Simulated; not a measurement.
# CaC2 (C2/c): F_C, q = −1, part 2 of 2

Wanted: the geometry of F_C at charge −1 in CaC2 (C2/c), and the states that it brings. We take a cell of 96 host atoms with 1 C taken out and 1 F put in.

Plane-wave PAW DFT, LDA; relaxation and single points of a defect supercell at fixed charge in a uniform background.

So far: Set-up; Geometry, LDA.

## Step 3: Single point

Level of this step: plane-wave PAW DFT, LDA; single point of a charged defect supercell on the structure relaxed with LDA.

This run also reports how far each state near the gap is spread.

Contents of qm1.point/input.yaml:

```yaml
crystal:
  checkpoint: "../qm1.relax_smeared.run"
  host: checkpoint
total_charge: -1
basis:
  ecutwfc: 420
  xc_grid: 2
hamiltonian:
  xc: lda
kpoints:
  mp_grid: { grid: [1, 1, 1] }
scf:
  occupations: { method: fermi_dirac, width: 0.01 }
  max_iter: 80
output:
  forces: true
  eigenvalues: true
  charged_corrections:
    epsilon: [[3.98, 0.0, 0.16], [0.0, 4.47, 0.0], [0.16, 0.0, 4.34]]
    static_epsilon: [[8.94, 0.0, -0.29], [0.0, 8.51, 0.0], [-0.29, 0.0, 9.4]]
    defect_position: [0.645035, 0.429742, 0.469942]
  eigenstates: { localisation: true }
  populations: true
  band_densities: [{ bands: [v1, v1] }, { bands: [c1, c1] }]
  write_density: true
  write_potential: true
  volumetric_format: npy
checkpoint:
  write: "../qm1.point.run"
  compress: false
  write_wavefunctions: false
  write_every: 100000
```

Command:

```sh
$ dft run input.yaml --threads 4 --pin off --max-ram 6594MiB --backend cpu --events-out ev --progress --plain --runs-dir out
```

Numbers of over 12 decimals in the logs are rounded to 6 here.

The log of the run:

```text
[...]
crystal.checkpoint: the structure is that of <dir>, a `relax` run, at its step 10: its result, under lda at a charge of -1 e; 96 atoms read, 0 with a starting moment; no density is read with it (checkpoint.read); crystal.structure_sha256 for this input is
[...]
Crystal: 96 atoms, lattice volume = 1429.340 Å³
Basis set: ecut = 420 eV, 27923 PW (Γ), exchange–correlation on 180×144×200 points (8 copies of the dense FFT grid, shifted against one another)
Bands: 386, of which v1, the nominal top of the filled ones, is band 290 counted from 1 (289 counted from 0)
Symmetry: 1 space group operations
[...]
k-points: 1
[...]
SCF iter   1: F=—  HF=-72810.496915 eV  |F-HF|=—  |Δ(HF+E_count)|=         —  Δρ=1.03e-2  dr2=1.77e0  ethr=1.77e-3  ⟨swp⟩=6.0  Hψ=1538  notcnv=0  defer=51
[...]
SCF iter   8: F=-72809.976084 eV  HF=-72809.976084 eV  |F-HF|=3.06e-10  |Δ(HF+E_count)|=   8.88e-9  Δρ=1.19e-6  dr2=1.80e-8  ethr=1.72e-11  ⟨swp⟩=25.0  Hψ=3620  notcnv=0
SCF 1 converged in 8 iterations: F = -72809.976084 eV  dr2 = 1.80e-8
[...]
SCF converged after 8 iterations
Free energy (F): -72809.976084 eV
[...]
Internal energy: -72809.976084 eV  (E = F + TS)
E sigma→0 (E₀):  -72809.976084 eV
Entropy (-TS):   -0.000000 eV (-0.000 meV/atom)
Fermi energy:    6.525069 eV
[...]
--- Forces (eV/Å), atoms counted from 1 ---
  atom   1  Ca    -0.00630167     0.00118141    -0.00040758
  atom   2  Ca     0.00103281     0.00431499     0.00103902
  [... 1 atom left out ...]
  atom   4  Ca     0.00412360    -0.00564255     0.00189899
  [... 7 atoms left out ...]
  atom  12  C     -0.00067047    -0.00016550    -0.00191808
  [... 30 atoms left out ...]
  atom  43  C     -0.00118198     0.00185949     0.00109039
  atom  44  C     -0.00142954     0.00206165    -0.00613753
  [... 5 atoms left out ...]
  atom  50  Ca     0.00568759    -0.00017427     0.00295729
  atom  51  Ca    -0.00276010    -0.00162479     0.00175348
  [... 10 atoms left out ...]
  atom  62  F      0.00114641     0.00488825    -0.00322227
  [... 14 atoms left out ...]
  atom  77  Ca     0.00500446    -0.00415992     0.00191426
  atom  78  Ca     0.00241484    -0.00319230     0.00107524
  [... 11 atoms left out ...]
  atom  90  C     -0.00847915     0.00991256    -0.00576940
  [... 6 atoms left out ...]
  max |Σ_I F_I| component: 3.26e-5 eV/Å
[...]
F Makov-Payne    = n/a  (the rows are of the electrons' constant alone; dft place-levels tells what screens the charge)
[...]
--- Band table (eV) ---
[...]
--- Löwdin populations: 96 sites ---
  site symbol       q [e]
     0     Ca      8.3825
     1     Ca      8.3856
  [... 1 atom left out ...]
     3     Ca      8.3729
  [... 7 atoms left out ...]
    11      C      4.7026
  [... 30 atoms left out ...]
    42      C      4.6921
    43      C      4.6913
  [... 5 atoms left out ...]
    49     Ca      8.3773
    50     Ca      8.3709
  [... 10 atoms left out ...]
    61      F      7.3701
  [... 14 atoms left out ...]
    76     Ca      8.4020
    77     Ca      8.3900
  [... 11 atoms left out ...]
    89      C      5.0443
  [... 6 atoms left out ...]
  spilling = 0.014401 (of n_electrons = 580.000000)
--- Band densities, each state counted as filled ---
  window                                       electrons  max residual (eV)  cut levels
  bands: [v1, v1]                               2.000000             1.1e-9           0
  bands: [c1, c1]                               2.000000             4.4e-4           0
```

It took 39 s on 4 threads of Arm Neoverse N1, shared host; peak memory 1.8 GiB.

Reading the cycles: dr2 is the Hartree energy of the density residual (eV), the measure of convergence; HF is the Harris–Foulkes estimate of the energy, which meets the free energy F at convergence.

States next to the filling edge at the first k-point, on the run's own zero (eigenstates.tsv). The participation number counts the atoms that a state is spread over, of 96; bands count from 0.

```tsv
spin	band	energy (eV)	occupation	participation	largest share on	share
both	284	4.592	2.00	22.8	C34	0.12
both	285	4.625	2.00	18.3	C41	0.16
both	286	4.795	2.00	34.8	C46	0.05
both	287	4.806	2.00	39.4	C41	0.06
both	288	6.064	2.00	5.4	C90	0.42
both	289	6.362	2.00	2.8	C90	0.58
both	290	6.688	0.00	22.8	C90	0.19
both	291	7.792	0.00	66.1	Ca32	0.03
both	292	7.801	0.00	59.2	C22	0.04
both	293	7.826	0.00	67.4	Ca26	0.03
both	294	7.862	0.00	76.1	C81	0.02
```

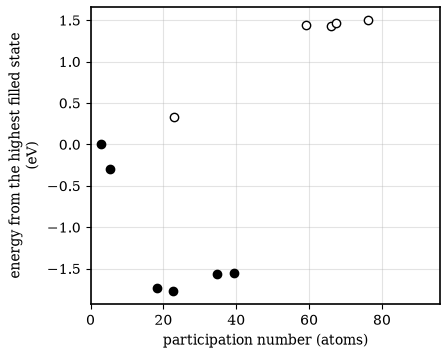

States next to the filling edge at the first k-point: energy against spread. Filled marks are occupied, open marks empty.

Under LDA at the zone centre alone, the highest filled state is spread over 3 of 96 atoms, and the lowest empty one, 0.33 eV above it, is spread over 23 of 96 atoms.

Löwdin populations of the atoms near the centre, and their excess over far atoms of the same element, which can also hold differences between inequivalent host sites (the log counts sites from 0):

```tsv
atom	distance from the centre (Å)	electrons	excess
F62	0.39	7.370	-
C90	1.18	5.044	0.354
Ca51	2.43	8.371	-0.017
Ca4	2.62	8.373	-0.015
Ca50	2.62	8.377	-0.010
Ca78	2.77	8.390	0.002
Ca77	3.00	8.402	0.014
C44	3.18	4.691	0.001
```

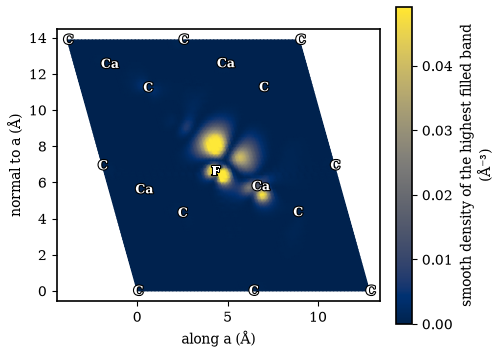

Smooth density of the highest filled band in the ac plane at fractional y = 0.430, through the centre, with atoms of Ca and C and F within 0.45 Å of it.

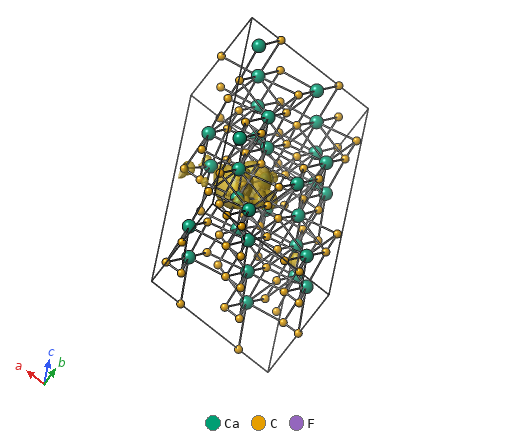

Surface of smooth density of the highest filled band = 0.02 Å⁻³, which holds about 70 % of the integral of its size. F lies hidden behind other atoms in this view.

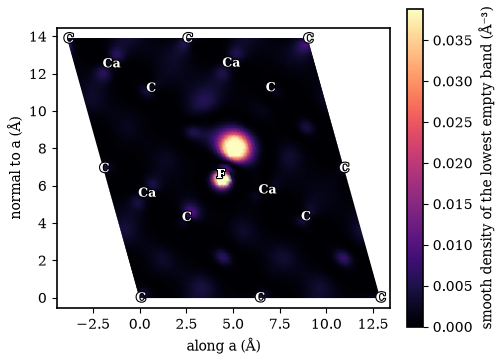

Smooth density of the lowest empty band in the ac plane at fractional y = 0.430, through the centre, with atoms of Ca and C and F within 0.45 Å of it.

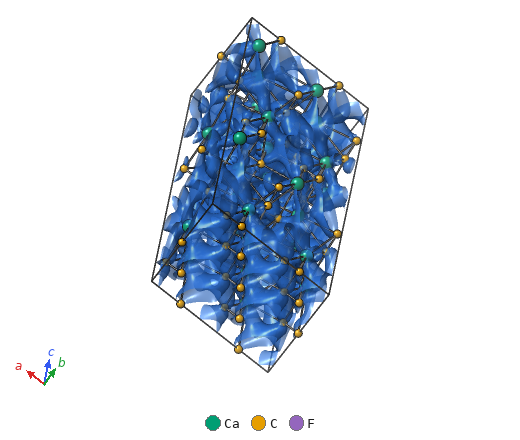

Surface of smooth density of the lowest empty band = 0.0017 Å⁻³, which holds about 70 % of the integral of its size. F lies hidden behind other atoms in this view.

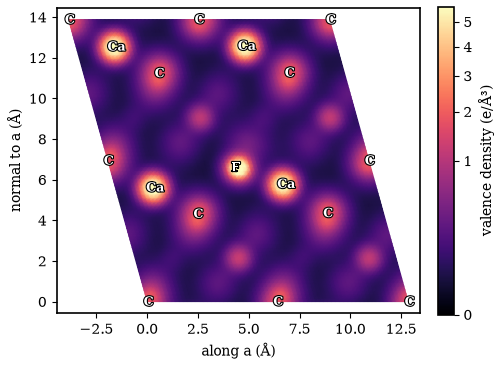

Valence density in the ac plane at fractional y = 0.430, through the centre, with atoms of Ca and C and F within 0.45 Å of it. It is the smooth field of the valence electrons, not physical close to the nuclei. The colour scale is stretched toward low values.

From the caveats of place-levels on the LDA run of this state at the zone centre alone, each cut to its opening words:

- charge −1: how wide its charge is, is not read beside other atoms or cores, and a band state would take no correction
- charge −1: its only k-point is the zone centre, where a defect's energies can be off by tenths of an eV or more
- charge −1: a band-filling correction moves a carrier to the host's band edge, which changes its energy by -0.061 eV
- charge −1: its displacements don't fall off away from the defect: farther atoms stand 0.025 Å off the host's places

## Step 4: Results

```
charge                                                                 : −1
total moment                                                           : none, the run has no spin polarisation
energy gained in the first finished relaxation of this state as set up : 9.43 eV, from the randomly displaced start
largest displacement from the ideal sites                              : 0.39 Å
neighbours of F62                                                      : C 1.54, Ca 2.29, Ca 2.34, Ca 2.66, Ca 2.96, C 3.04, C 3.08 Å
move of F62 off its site                                               : 0.39 Å
highest filled state at the first k-point                              : spread over 3 of 96 atoms
lowest empty state at the first k-point                                : 0.33 eV above it, spread over 23 of 96 atoms
```

What this shows: At charge −1 the cell relaxes by 9.43 eV from its start (a figure that depends in part on that start) in its first finished relaxation; after the last one (LDA) atoms stand up to 0.39 Å from the ideal sites; at the first k-point the highest filled state is spread over 3 of 96 atoms and the lowest empty one lies 0.33 eV above it. place-levels (LDA) holds charge −1 at 0 μB, and puts (0/−1) at 1.75 eV (with band filling) above the valence top, with a gap of 1.61 eV. The energy fell by 9.433 eV from the randomly displaced start; against the sites as typed, F62 ends farthest off, by 0.39 Å, once the mean shift is taken out. Under LDA at the zone centre alone, the place-levels run that reads this state adds a band-filling term of -0.06 eV, which it does where it finds carriers beyond a band edge of the host. Fixed occupations did not converge here, and a width of 0.01 eV did. Filled and empty levels lie under 1 eV apart, and no spin-polarised run was made, so a triplet could lie lower. What this leaves open: sampling at the zone centre alone can move energies of charged and open-shell states by tenths of an eV or more in cells of this size; LDA makes the gap too small and tends to spread out bound carriers.

[Logs are printed without paths, hosts, clocks, repeated set-up lines and the standing remarks that a program may print on its own settings, such as how far it seeks lower states.]

[Hosts, paths, dates, database ids (printed as entryN), source tags and the programs' standing remarks are cut or masked in the printed files.]

[A defect's name tells the site on which it was built; relaxed atoms can leave that site.]

[For some hosts the program warned that the k-mesh of the response run may be too coarse for force constants and the static dielectric constant; such warnings are not shown here.]
